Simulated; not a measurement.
# One crystal, many levels of theory: WSe2 (layers cut from the bulk crystal), part 2 of 2

Aim: the gap of WSe2 (layers cut from the bulk crystal) at several levels of theory on one structure, with the time that each takes.

Density functionals, hybrids and G0W0, plane waves, PAW. Known limits of the many-body steps: finite bands, screening cutoff and k mesh; no spin-orbit coupling in G0W0; screening cutoff under 40 eV in some runs.

So far. Step 3 (PBEsol+SOC on the 6×6×1 mesh): Over mesh and listed points the gap is 0.859 eV, from k = Γ to k = (0.167, 0.167, 0.000). The least direct gap found is 1.453 eV, at k = (0.333, 0.333, 0.000). PBEsol+SOC against PBEsol: 0.859 − 0.929 = −0.070 eV, with the same mesh, set of files (read in its fully relativistic form for the spin-orbit run) and cutoff, and both edges at the same k points.

### 5. G0W0@PBEsol, 6×6×1 mesh, 660 empty bands, screening to 70 eV, PAW set soft_1 files

G0W0 replaces the xc potential by a self-energy built once from the orbitals of the start. Levels are corrected in the window of bands that the input names, at points of the mesh.

This step: G0W0 on PBEsol, plane waves, PAW; PAW set soft_1.

File input.yaml:

```yaml
crystal:
  lattice:
    - [3.2337893724, 0.0, 0.0]
    - [-1.6168946862, 2.800543747, 0.0]
    - [0.0, 0.0, 54.8]
  atoms:
    - { symbol: Se, position: [0.3333333333, 0.6666666667, 0.3559884775] }
    - { symbol: W, position: [0.6666666667, 0.3333333333, 0.3866714842] }
    - { symbol: Se, position: [0.3333333333, 0.6666666667, 0.4173668767] }
    - { symbol: Se, position: [0.6666666667, 0.3333333333, 0.4693430122] }
    - { symbol: W, position: [0.3333333333, 0.6666666667, 0.5] }
    - { symbol: Se, position: [0.6666666667, 0.3333333333, 0.5306569878] }
    - { symbol: Se, position: [0.3333333333, 0.6666666667, 0.5826331233] }
    - { symbol: W, position: [0.6666666667, 0.3333333333, 0.6133285158] }
    - { symbol: Se, position: [0.3333333333, 0.6666666667, 0.6440115225] }
  periodic: [true, true, false]
kpoints:
  mp_grid: { grid: [6, 6, 1] }
hamiltonian:
  xc: pbesol
  pseudopotentials: { kind: paw, paw: { folder: soft_1 }, xc_functional: pbe }
scf:
  occupations: { method: fixed }
  convergence: { dr2_threshold: 1.0e-10 }
gw:
  n_empty_bands: 660
  ecut_chi: 70.0
  qp_bands: [v3, c3]
  qp_kpoints: band_edges
  screening: { model: contour_deformation }
```

On the command line:

```bash
$ dft run input.yaml --threads 2 --pin off --max-ram 92160MiB --backend cuda --events-out ev --progress --plain --runs-dir out --devices 1 --max-vram 13GiB
```

Numbers of over 12 decimals in the logs are rounded to 6 here.

Log:

```text
GPUs: using 1 of 1 available (devices: 1).
[...]
GPU FFT provider: cuFFT
GPU libraries: cuBLAS 13.8.2, cuFFT 12.4.0, cuSOLVER 12.3.4
Crystal: 9 atoms, lattice volume = 496.289 Å³
Basis set: ecut = 420 eV, 9891 PW (Γ)
Bands: 83, of which v1, the nominal top of the filled ones, is band 69 counted from 1 (68 counted from 0)
Symmetry: 12 space group operations
[...]
k-points: 7 of 36 (time reversal used)
[...]
1    68     -5.5562   -18.9346     1.1631   -17.7899  0.7523    -5.5379    -5.5379  root
[...]
6    69     -4.9961   -18.6353     0.5214   -18.2112  0.7507    -4.8988    -4.8987  root
     6    70     -3.2800   -15.6189    -3.7576   -19.9808  0.7488    -2.6684    -2.6757  root
     6    71     -3.2648   -15.6124    -3.7562   -19.9900  0.7435    -2.6352    -2.6435  root
     6    72     -3.2643   -15.6054    -3.7565   -19.9833  0.7436    -2.6347    -2.6431  root
[key lines of the parts left out:]
SCF converged after 15 iterations
Free energy (F): -63323.241772 eV
Fermi energy:    -4.762522 eV
```

It took 98 s on 1 × NVIDIA H100 80GB HBM3 (shared by 6 runs) with 2 threads of AMD EPYC 7R13 (Zen 3), shared host; peak memory 2.7 GiB.

This step gave:

```yaml
bands_summed: 729
plane_waves_in_the_screening_matrix: 639
g0w0_gap_over_the_corrected_points: 1.261 eV
k_of_the_valence_top: 0, 0, 0
k_of_the_conduction_bottom: 0.1667, 0.1667, 0
starting_gap_on_the_mesh: 0.9289 eV
z_at_the_valence_top: 0.7559
z_at_the_conduction_bottom: 0.7619
least_direct_g0w0_gap_over_the_corrected_points: 2.223 eV
```

Over 5 of 7 irreducible mesh points the G0W0 gap is 1.261 eV, from k = Γ to k = (0.167, 0.167, 0.000). The PBEsol gap of this run on the mesh is 0.929 eV. The two states that bound the G0W0 gap lie that far apart at the start, so the correction of the gap is 1.261 − 0.929 = +0.332 eV.

### 6. All levels together

Each gap is the least one over the points named; times are wall times on shared hosts, not benchmarks. A G0W0 time includes the run's own self-consistent start. Runs with listed points see these and the mesh alone, so an edge that moves elsewhere is missed. Rows marked * are further runs, not shown as steps, whose inputs differ from the G0W0 step on the same start in the columns given; solver thresholds can differ too.

| level | mesh | files, cutoff | bands summed, screening | points | gap (eV) | valence top | conduction bottom | least direct gap (eV) | time |
| --- | --- | --- | --- | --- | --- | --- | --- | --- | --- |
| PBEsol | 6×6×1 | soft_1 PAW, 420 eV | - | mesh and path | 0.929 | Γ | (0.167, 0.167, 0.000) | 1.716 | 16 s |
| PBEsol+SOC | 6×6×1 | soft_1 PAW, 420 eV | - | mesh and listed points | 0.859 | Γ | (0.167, 0.167, 0.000) | 1.453 | 14 s |
| HSE06 | 6×6×1 | soft_1 PAW, 420 eV | - | mesh and listed points | 1.422 | Γ | (0.167, 0.167, 0.000) | 2.212 | 72 s |
| G0W0@PBEsol* | 6×6×1 | soft_1 PAW, 420 eV | 332, 38 eV | 5 of 7 irreducible mesh points | 1.194 | Γ | (0.167, 0.167, 0.000) | 2.251 | 34 s |
| G0W0@PBEsol | 6×6×1 | soft_1 PAW, 420 eV | 729, 70 eV | 5 of 7 irreducible mesh points | 1.261 | Γ | (0.167, 0.167, 0.000) | 2.223 | 98 s |

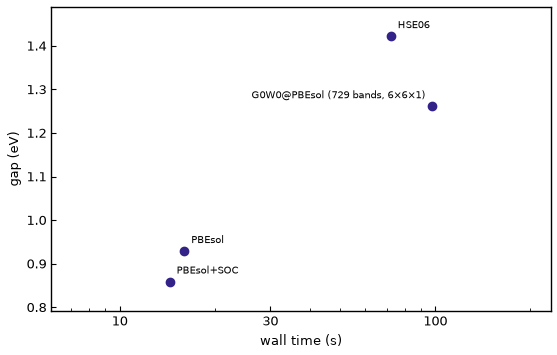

Gap against wall time for the runs shown as steps.

### 7. Summary of results

| Item | Value |
| --- | --- |
| PBEsol, over mesh and path | 0.929 eV |
| PBEsol+SOC, over mesh and listed points | 0.859 eV |
| HSE06, over mesh and listed points | 1.422 eV |
| G0W0@PBEsol (729 bands, 6×6×1), over 5 of 7 irreducible mesh points | 1.261 eV |
| known limits | finite bands, screening cutoff and k mesh; no spin-orbit coupling in G0W0; screening cutoff under 40 eV in some runs |

What this shows: The rows run from 0.859 eV (PBEsol+SOC) to 1.422 eV (HSE06). They differ in bands and screening cutoff of G0W0 and the points over which the gap was sought as well as in level, so only pairs that share these are like for like. PBEsol+SOC against PBEsol: 0.859 − 0.929 = −0.070 eV, with the same mesh, set of files (read in its fully relativistic form for the spin-orbit run) and cutoff, and both edges at the same k points. The spin-orbit run sees mesh and listed points alone, so its gap is an upper bound: the coupling can move an edge off these points, the more so as this crystal has no centre of inversion, and the change over the zone, its sign included where it is small, is not known. HSE06 against PBEsol: 1.422 − 0.929 = +0.493 eV, with the same mesh, files and cutoff, and both edges at the same k points. G0W0@PBEsol (729 bands, 6×6×1) moves the gap of its own start on the mesh by 1.261 − 0.929 = +0.332 eV, between the same two levels. Both edges that PBEsol shows over mesh and path lie at k points where levels were corrected. Levels at other points were not corrected, so a lower G0W0 gap elsewhere in the zone is not ruled out. What spin-orbit coupling does to the G0W0 levels was not computed, so no sum with the G0W0 gap is formed. For G0W0@PBEsol: from 332 bands and 38 eV to 729 bands and 70 eV the gap moves by 1.261 − 1.194 = +0.067 eV; bands and screening cutoff rise together, so their parts are not told apart. Two runs can't test a law of convergence, so the limit is not known. The G0W0 runs are scalar-relativistic. No pair of G0W0 runs that differ in the mesh alone is shown (6×6×1 is a supercell whose nearest images lie 19 Å apart), so the error from the mesh is not known here. G0W0 is shown with one set of atomic data (soft_1 PAW), so the error from the files is not known here. A screening cutoff under 40 eV is crude: G0W0@PBEsol with 332 bands at 38 eV.

[Paths, hosts, dates, memory and timing lines, banners, echoed tables and standing remarks are left out of the program output.]

[Logs are printed without paths, hosts, clocks, repeated set-up lines and the standing remarks that a program may print on its own settings, such as how far it seeks lower states.]

[Runs of the session that timed out or met a known fault of the program may be left out.]

[Cells called generated may have been cut or substituted from an entry of the Crystallography Open Database or the Materials Project.]

[Hosts, paths, dates, database ids (printed as entryN), source tags and the programs' standing remarks are cut or masked in the printed files.]
